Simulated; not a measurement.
Single-point calculation, with input and output: Al₉Ga₈N₁₆ (charge +1)

- system: Al₉Ga₈N₁₆ (defect cell, 33 atoms in the cell, total charge +1)
- method: DFT, PBE, plane waves, PAW, no spin polarisation

The structure derives from a Materials Project entry.

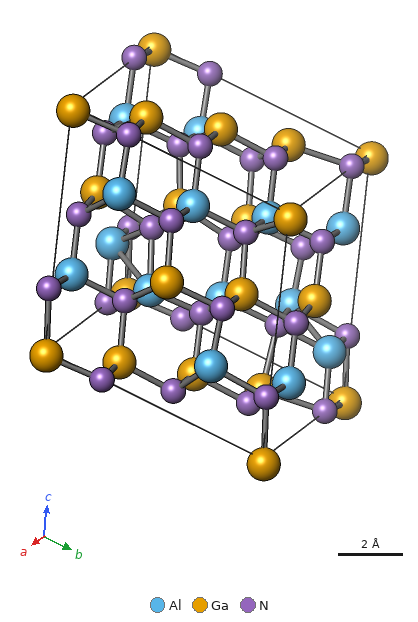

Fig. 1: The input geometry (ball-and-stick view of the cell of the calculation, seen slightly off an axis). An atom can appear more than once, as a periodic image.

Summary

```tsv
quantity	value
outcome	converged
electrons treated	210
free energy	−41278.6233 eV
Fermi energy	12.213 eV
gap on the k-point mesh	none (metallic)
largest force (length of the vector)	0.013 eV/Å
hardware	4 threads of AMD EPYC (Zen 5), 32 GiB of memory available, shared host
wall time	4.1 s (CPU time 16 s)
peak memory	1.8 GiB
```

Remarks

Settings chosen away from the usual ones: scf.occupations.method set to fermi_dirac (from gaussian); basis.ecutwfc set to 700 eV (from 420); scf.initial_density.chi_scale set to 0.0. The cell is charged and computed with a neutralising background, so its energy and pressure depend on the cell and aren't those of a real crystal. The k-point mesh is coarse for a cell of this size, so the results may not be converged.

Input
```yaml
crystal:
  lattice:
    - [6.3365469518, 0.0, -4.4631407588]
    - [-6.3365469518, 0.0, -4.4631407588]
    - [0.0, 6.3365469518, 4.4631407588]
  atoms:
    - { symbol: Al, position: [0.2511031044, 0.5052100255, 0.25] }
    - { symbol: Al, position: [0.0, 0.25, 0.75] }
    - { symbol: Al, position: [0.5263282369, 0.2763282369, 0.25] }
    - { symbol: Al, position: [-0.0263282369, 0.7236717631, 0.25] }
    - { symbol: Al, position: [0.7447899745, 0.4947899745, 0.7458930789] }
    - { symbol: Al, position: [0.2488968956, -0.0011031044, 0.7541069211] }
    - { symbol: Al, position: [0.7552100255, 0.0011031044, 0.25] }
    - { symbol: Al, position: [0.5, 0.75, 0.75] }
    - { symbol: Ga, position: [-0.0280720409, 0.0, -0.0280720409] }
    - { symbol: Ga, position: [0.75, 0.7500744177, 0.5000744177] }
    - { symbol: Ga, position: [0.25, 0.7219279591, -0.0280720409] }
    - { symbol: Ga, position: [0.75, 0.2499255823, -7.44177e-05] }
    - { symbol: Ga, position: [0.5280720409, 0.0, 0.5280720409] }
    - { symbol: Ga, position: [7.44177e-05, 0.5, 0.5000744177] }
    - { symbol: Ga, position: [0.4999255823, 0.5, -7.44177e-05] }
    - { symbol: Ga, position: [0.25, 0.2780720409, 0.5280720409] }
    - { symbol: "N", position: [0.0068961823, 0.2654882441, 0.0001501725] }
    - { symbol: "N", position: [0.7653380716, 0.0067460098, 0.4998498275] }
    - { symbol: "N", position: [0.2600779618, 0.0100779618, 0.0159972618] }
    - { symbol: "N", position: [0.7478568954, 0.4978568954, -0.007601863] }
    - { symbol: "N", position: [0.4940807, 0.2440807, 0.4840027382] }
    - { symbol: "N", position: [0.0054587584, 0.7554587584, 0.507601863] }
    - { symbol: "N", position: [0.5154882441, 0.7568961823, 0.0001501725] }
    - { symbol: "N", position: [0.2567460098, 0.5153380716, 0.4998498275] }
    - { symbol: "N", position: [0.2399220382, 0.7559193, 0.25] }
    - { symbol: "N", position: [0.9845117559, 0.4846619284, 0.7414079382] }
    - { symbol: "N", position: [0.4945412416, 0.5021431046, 0.25] }
    - { symbol: "N", position: [1.0059193, 0.9899220382, 0.25] }
    - { symbol: "N", position: [0.7346619284, 0.7345117559, 0.7414079382] }
    - { symbol: "N", position: [0.2432539902, 0.2431038177, 0.7585920618] }
    - { symbol: "N", position: [0.7521431046, 0.2445412416, 0.25] }
    - { symbol: "N", position: [0.4931038177, 0.9932539902, 0.7585920618] }
    - { symbol: Al, position: [0.25, 0.0, 0.25] }
  host:
    lattice:
      - [3.1682734759, 0.0, 0.0]
      - [0.0, 3.1682734759, 0.0]
      - [0.0, 0.0, 4.4631407588]
    atoms:
      - { symbol: Al, position: [0.5, 0.5, 0.5] }
      - { symbol: Ga, position: [0.0, 0.0, 0.0] }
      - { symbol: "N", position: [0.5, 0.0, 0.7382749162] }
      - { symbol: "N", position: [0.0, 0.5, 0.2617250838] }
total_charge: 1
basis:
  ecutwfc: "700 eV"
  xc_grid: 2
kpoints:
  mp_grid: { grid: [2, 2, 2], shift: [0.5, 0.5, 0.5] }
hamiltonian:
  xc: pbe
scf:
  occupations: { method: fermi_dirac, width: 0.01 }
  initial_density: { chi_scale: 0.0 }
output:
  forces: true
  eigenvalues: true
```

Run as:
```bash
dft run input.yaml --threads 4 --pin off --max-ram 10240MiB --backend cpu --events-out ev --progress --plain --runs-dir out
```

Output
```
Engine: dft, x86_64-unknown-linux-gnu
Pseudopotentials: kind: paw
Pseudopotential: Al, paw, valence charge 3, recommended cutoff 420 eV (normal), Al.paw
Pseudopotential: Ga, paw, valence charge 13, recommended cutoff 420 eV (normal), Ga.paw
Pseudopotential: N, paw, valence charge 5, recommended cutoff 420 eV (normal), N.paw
Functional definition: PBE
  parameter kappa = 0.804
  parameter beta = 0.06672455060314922
  exchange = pbe_x(kappa = kappa, mu = beta*pi^2/3)
  correlation = pbe_c(beta = beta)
Crystal: 33 atoms, lattice volume = 358.407 Å³
Basis set: ecut = 700 eV, 14947 PW (Γ), exchange–correlation on 144×144×144 points (8 copies of the dense FFT grid, shifted against one another)
Bands: 138, of which v1, the nominal top of the filled ones, is band 105 counted from 1 (104 counted from 0)
Symmetry: 8 space group operations
Space group: I-42m (ITA 121), of the structure as read, at distance tolerance 7.1e-5 Å
k-points: 3 of 8 (time reversal used)
Non-local potential: Al, projectors of the file, l = 0: 2, l = 1: 2, l = 2: 1
Non-local potential: Ga, projectors of the file, l = 0: 2, l = 1: 2, l = 2: 3, l = 3: 1
Non-local potential: N, projectors of the file, l = 0: 2, l = 1: 2, l = 2: 1
PAW form: soft (Blöchl's): semilocal exchange-correlation on the pseudo side does not see the compensation charge
PAW one-centre angular grid: Al, 110 points (default); XC on 64 Gauss nodes
PAW one-centre angular grid: Ga, 590 points (default); XC on 64 Gauss nodes
PAW one-centre angular grid: N, 110 points (default); XC on 64 Gauss nodes
Initial density: superposition of atomic densities (chi_scale 0, normalization cell)
Initial wavefunctions: pseudopotential atomic-orbital guess
Functional: x = pbe(κ = 0.804, μ = 0.2195149727645171), c = pbe(β = 0.06672455060314922)
SCF iter   1: F=—  HF=-41315.217923 eV  |F-HF|=—  |Δ(HF+E_count)|=         —  Δρ=1.74e-1  dr2=1.26e2  ethr=3.10e-3  ⟨swp⟩=5.3  Hψ=1815  notcnv=0  defer=37
preconditioner: auto → Resta (q_TF=auto, 2.496 Å⁻¹)  ε∞=4.3  [insulator: Δε(μ)=0.215 eV  Ē_g=15.688 eV  σ=0.010 eV  W_gap=1.00  n_scr=86 (ndim 8)  ℏωp=28.4 eV  f_vac=0.000  D(μ)=0.00/eV (n_scr^D=0)  ε∞_Penn≈4.3]
SCF iter   2: F=—  HF=-41279.812712 eV  |F-HF|=—  |Δ(HF+E_count)|=    3.54e1  Δρ=5.19e-2  dr2=5.31e0  ethr=3.10e-3  ⟨swp⟩=4.0  Hψ=965  notcnv=0  defer=74
SCF iter   3: F=—  HF=-41278.850672 eV  |F-HF|=—  |Δ(HF+E_count)|=   9.62e-1  Δρ=2.74e-2  dr2=1.55e0  ethr=2.53e-3  ⟨swp⟩=2.0  Hψ=493  notcnv=0  defer=83
SCF iter   4: F=—  HF=-41278.831721 eV  |F-HF|=—  |Δ(HF+E_count)|=   1.90e-2  Δρ=8.05e-3  dr2=1.51e-1  ethr=7.38e-4  ⟨swp⟩=3.3  Hψ=674  notcnv=0  defer=83
SCF iter   5: F=—  HF=-41278.615560 eV  |F-HF|=—  |Δ(HF+E_count)|=   2.16e-1  Δρ=2.07e-3  dr2=1.24e-2  ethr=7.19e-5  ⟨swp⟩=3.7  Hψ=678  notcnv=0  defer=32
automatic band count: iteration 5 solves 121 bands in place of 138: the levels show a gap, and the empty bands left out lie too high to hold charge; the band table lists the bands solved (type scf.n_extra_bands for more)
SCF iter   6: F=—  HF=-41278.624198 eV  |F-HF|=—  |Δ(HF+E_count)|=   8.64e-3  Δρ=7.56e-4  dr2=1.07e-3  ethr=5.89e-6  ⟨swp⟩=3.7  Hψ=681  notcnv=0  defer=32
SCF iter   7: F=—  HF=-41278.623405 eV  |F-HF|=—  |Δ(HF+E_count)|=   7.93e-4  Δρ=9.91e-5  dr2=3.34e-5  ethr=5.10e-7  ⟨swp⟩=2.0  Hψ=659  notcnv=0  defer=32
SCF iter   8: F=—  HF=-41278.623293 eV  |F-HF|=—  |Δ(HF+E_count)|=   1.12e-4  Δρ=6.19e-5  dr2=9.11e-6  ethr=1.59e-8  ⟨swp⟩=2.0  Hψ=678  notcnv=0  defer=32
SCF iter   9: F=—  HF=-41278.623283 eV  |F-HF|=—  |Δ(HF+E_count)|=   1.08e-5  Δρ=1.86e-5  dr2=8.22e-7  ethr=4.34e-9  ⟨swp⟩=2.0  Hψ=646  notcnv=0  defer=32
SCF iter  10: F=-41278.623281 eV  HF=-41278.623281 eV  |F-HF|=1.27e-8  |Δ(HF+E_count)|=   1.21e-6  Δρ=3.61e-6  dr2=2.89e-8  ethr=4.76e-11  ⟨swp⟩=15.0  Hψ=2117  notcnv=0
SCF 1 converged in 10 iterations: F = -41278.623281 eV  dr2 = 2.89e-8
  greatest PAW one-centre occupation: 0.995 electrons in one spin orbital (limit 2), on the Ga atom at site 12 (counted from 0), in its partial waves of l = 2
```

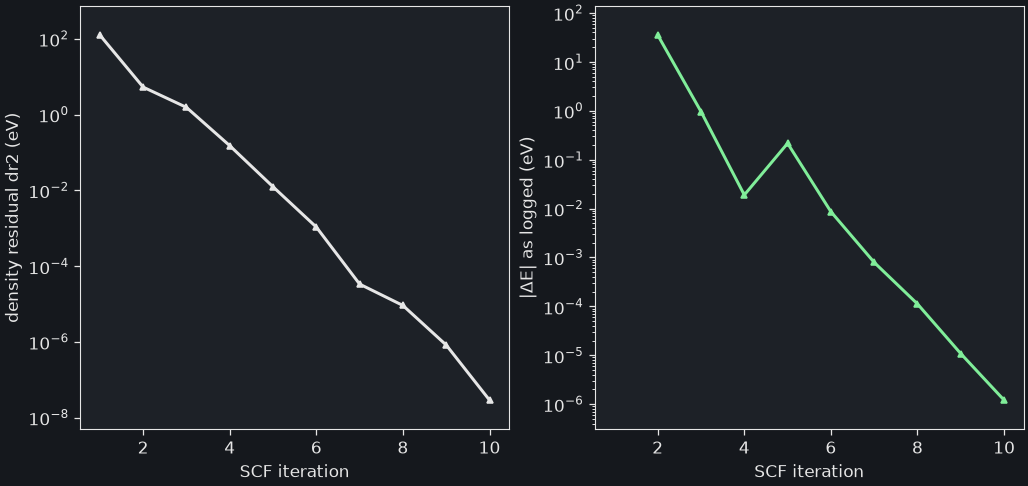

Fig. 2: Convergence of the self-consistent field: density residual dr2 and size of the energy change against the SCF iteration. The residual falls at every step.

```
SCF converged after 10 iterations
Free energy (F): -41278.623281 eV
Harris-Foulkes:  -41278.623281 eV  (|F-HF|=1.27e-8)
Internal energy: -41278.616350 eV  (E = F + TS)
E sigma→0 (E₀):  -41278.619816 eV
Entropy (-TS):   -0.006931 eV (-0.210 meV/atom)
Fermi energy:    12.212815 eV
--- Per-component energies (eV) ---
  E_band       = 36.567631
  E_kinetic    = 3267.481924
  E_local      = -19852.148350  (includes V_loc(G=0)·N_el)
  E_nonlocal   = 4250.366547
  E_hartree    = 9007.786580
  E_xc         = -1879.048088
  E_vxc        = -1958.370180  (∫ρ·V_xc dr)
  E_paw        = -22188.822886  (= ΣΔE_a)
  E_vpaw       = -3686.342754  (= ΣTr[D̂ρ^β])
  E_aug_tail   = 0.000009  (compensation charges beyond the density's cutoff)
  E_ewald      = -13884.232084
  E_smearing   = -0.006931  (= −TS)
  E_closure    = 0.000000  (closes the sum)
  E_deformation_potential = 17.879243  (in the stress; not in F)
  Σ components = -41278.623281   (vs F -41278.623281, Δ=0.00e0)
--- Forces (eV/Å), atoms counted from 1 ---
  atom   1  Al    -0.00176127     0.00000000     0.00276220
  atom   2  Al     0.00000000    -0.00000000     0.00000000
  atom   3  Al    -0.00000000     0.00000000     0.01291531
  atom   4  Al     0.00000000     0.00000000    -0.01291531
  atom   5  Al     0.00000000    -0.00176127    -0.00276220
  atom   6  Al     0.00000000     0.00176127    -0.00276220
  atom   7  Al     0.00176127     0.00000000     0.00276220
  atom   8  Al     0.00000000    -0.00000000     0.00000000
  atom   9  Ga     0.00705429     0.00705429     0.00000000
  atom  10  Ga     0.00065424    -0.00065424     0.00000000
  atom  11  Ga    -0.00705429     0.00705429    -0.00000000
  atom  12  Ga    -0.00065424     0.00065424    -0.00000000
  atom  13  Ga    -0.00705429    -0.00705429    -0.00000000
  atom  14  Ga    -0.00065424    -0.00065424    -0.00000000
  atom  15  Ga     0.00065424     0.00065424    -0.00000000
  atom  16  Ga     0.00705429    -0.00705429    -0.00000000
  atom  17  N     -0.00286303     0.00264861    -0.00186856
  atom  18  N      0.00286303    -0.00264861    -0.00186856
  atom  19  N      0.00000000    -0.00674636    -0.00099570
  atom  20  N      0.00000000    -0.00446856     0.00494432
  atom  21  N      0.00000000     0.00674636    -0.00099570
  atom  22  N      0.00000000     0.00446856     0.00494432
  atom  23  N      0.00286303     0.00264861    -0.00186856
  atom  24  N     -0.00286303    -0.00264861    -0.00186856
  atom  25  N      0.00674636     0.00000000     0.00099570
  atom  26  N     -0.00264861    -0.00286303     0.00186856
  atom  27  N     -0.00446856     0.00000000    -0.00494432
  atom  28  N     -0.00674636     0.00000000     0.00099570
  atom  29  N      0.00264861    -0.00286303     0.00186856
  atom  30  N      0.00264861     0.00286303     0.00186856
  atom  31  N      0.00446856     0.00000000    -0.00494432
  atom  32  N     -0.00264861     0.00286303     0.00186856
  atom  33  Al    -0.00000000     0.00000000     0.00000000
  max |Σ_I F_I| component: 5.20e-18 eV/Å
--- Band table (eV) ---
  k-point 0: bands = ["-6.8112", "-6.3697", "-6.3697", "-6.3395", "-5.8802", "-5.7964", "-5.7875", "-5.7875", "-5.7091", "-5.7058", "-5.7058", "-5.6734", "-5.6466", "-5.5722", "-5.5176", "-5.5176", "-4.7793", "-4.7596", "-4.7596", "-4.7561", "-4.7162", "-4.6488", "-4.6432", "-4.6432", "-4.6220", "-4.6048", "-4.6048", "-4.4772", "-4.4623", "-4.4193", "-4.4193", "-4.4014", "-4.3927", "-4.2715", "-4.2715", "-4.2030", "-4.1917", "-4.1334", "-4.1334", "-4.1246", "-4.1188", "-4.1188", "-4.0984", "-4.0758", "-3.9710", "-3.8513", "-3.8513", "-3.4849", "-3.4253", "-3.3517", "-3.3517", "-3.2929", "-3.1678", "-3.1602", "-3.1554", "-3.1554", "2.4658", "2.5932", "2.6168", "2.6168", "2.8608", "2.9546", "2.9594", "3.0228", "3.0228", "3.2414", "3.4704", "3.4704", "4.5204", "4.5204", "4.5945", "4.6012", "5.3605", "5.4178", "5.4305", "5.4542", "5.4542", "5.6327", "5.6709", "5.7055", "5.7055", "5.8772", "5.9451", "5.9451", "6.3936", "6.3936", "6.4530", "6.6560", "6.6756", "6.7768", "6.7768", "6.8903", "6.9973", "7.0024", "7.0550", "7.0550", "7.7145", "7.7823", "7.7823", "8.0480", "8.0480", "8.0796", "8.0874", "8.1051", "12.7994", "12.9180", "12.9180", "13.2278", "13.4400", "13.4523", "13.4553", "13.4553", "13.5602", "13.7348", "13.7348", "13.7474", "13.8481", "14.1035", "14.1635", "14.1635", "15.7101"]
  k-point 1: bands = ["-6.9543", "-6.3717", "-6.1219", "-6.0339", "-6.0339", "-5.9926", "-5.8470", "-5.7500", "-5.7500", "-5.6923", "-5.6879", "-5.6879", "-5.6715", "-5.5628", "-5.5024", "-5.5024", "-4.7842", "-4.7674", "-4.7432", "-4.7432", "-4.7332", "-4.6475", "-4.6356", "-4.6356", "-4.6201", "-4.5913", "-4.5913", "-4.4903", "-4.4688", "-4.4161", "-4.4161", "-4.3967", "-4.3700", "-4.2314", "-4.2314", "-4.1908", "-4.1781", "-4.1488", "-4.1488", "-4.1198", "-4.1133", "-4.1133", "-4.1002", "-4.0895", "-4.0247", "-3.9569", "-3.8411", "-3.8411", "-3.5635", "-3.3740", "-3.2433", "-3.2433", "-3.1719", "-3.1491", "-2.9739", "-2.9739", "2.2783", "2.2783", "2.3300", "2.7585", "2.7951", "2.9754", "3.2183", "3.2183", "3.2220", "3.5311", "3.6637", "4.1969", "4.2011", "4.2011", "4.6230", "4.6715", "4.6997", "4.8598", "4.8598", "5.3325", "5.5195", "5.5195", "5.5441", "5.9014", "6.2776", "6.2776", "6.3126", "6.4870", "6.4870", "6.5387", "6.6320", "6.6320", "6.6358", "6.7084", "6.7964", "6.8093", "6.8093", "7.0533", "7.2457", "7.2457", "7.4826", "7.4826", "7.5733", "7.6068", "7.8629", "7.9053", "8.0369", "8.0369", "11.9283", "12.4257", "12.6422", "12.6422", "13.7016", "13.7016", "13.7407", "13.9167", "14.3029", "14.3996", "14.3996", "14.5628", "14.5628", "14.5694", "14.7636", "15.1783", "15.4067"]
  k-point 2: bands = ["-6.9590", "-6.3414", "-6.1922", "-6.0346", "-5.9594", "-5.9464", "-5.9092", "-5.7608", "-5.7567", "-5.7062", "-5.7015", "-5.6803", "-5.6487", "-5.5410", "-5.5193", "-5.5062", "-4.7802", "-4.7646", "-4.7575", "-4.7432", "-4.7239", "-4.6508", "-4.6389", "-4.6364", "-4.6207", "-4.6074", "-4.5937", "-4.4814", "-4.4814", "-4.4252", "-4.4096", "-4.3810", "-4.3702", "-4.2265", "-4.2019", "-4.1920", "-4.1752", "-4.1609", "-4.1355", "-4.1299", "-4.1291", "-4.1124", "-4.1028", "-4.0786", "-4.0555", "-4.0033", "-3.8628", "-3.6848", "-3.6064", "-3.3291", "-3.2897", "-3.2401", "-3.1519", "-3.1051", "-3.0735", "-2.9638", "2.2523", "2.2868", "2.3248", "2.8169", "2.8976", "3.0197", "3.1219", "3.2436", "3.2593", "3.5001", "3.5710", "3.9613", "4.1084", "4.2404", "4.6578", "4.7323", "4.7522", "4.9295", "4.9624", "5.2404", "5.5121", "5.6139", "5.6882", "5.9620", "6.2107", "6.2617", "6.2655", "6.4260", "6.4434", "6.4585", "6.5561", "6.5667", "6.6813", "6.6923", "6.7900", "6.8282", "6.8407", "7.0593", "7.2668", "7.4203", "7.4983", "7.5422", "7.6215", "7.6684", "7.7362", "7.8389", "7.9382", "8.0536", "12.0450", "12.2128", "12.5956", "12.6544", "13.6871", "13.7265", "13.8711", "14.0838", "14.1607", "14.3612", "14.5019", "14.5076", "14.5984", "14.6700", "14.8628", "15.1549", "15.3817"]
```

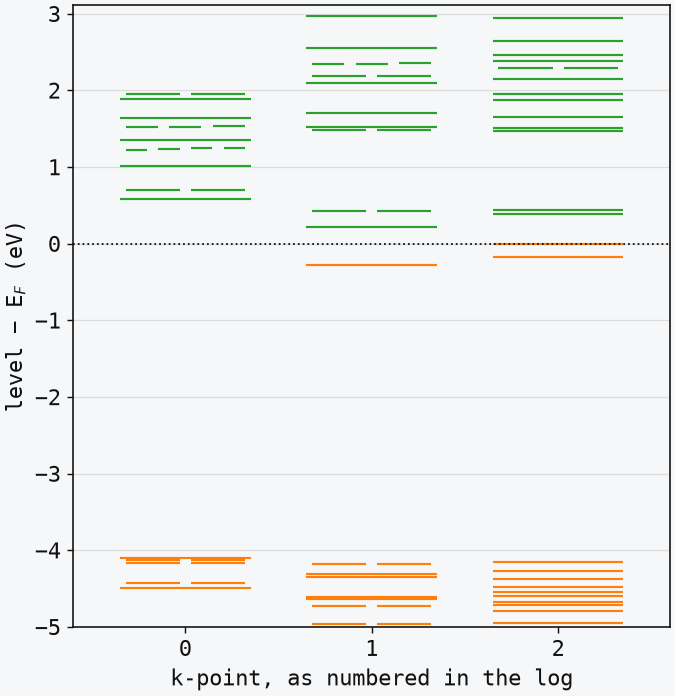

Fig. 3: Kohn–Sham levels near the Fermi level (dotted) at the few k-points that the log prints; levels within 0.02 eV of each other stand side by side. The system is metallic on the full mesh.
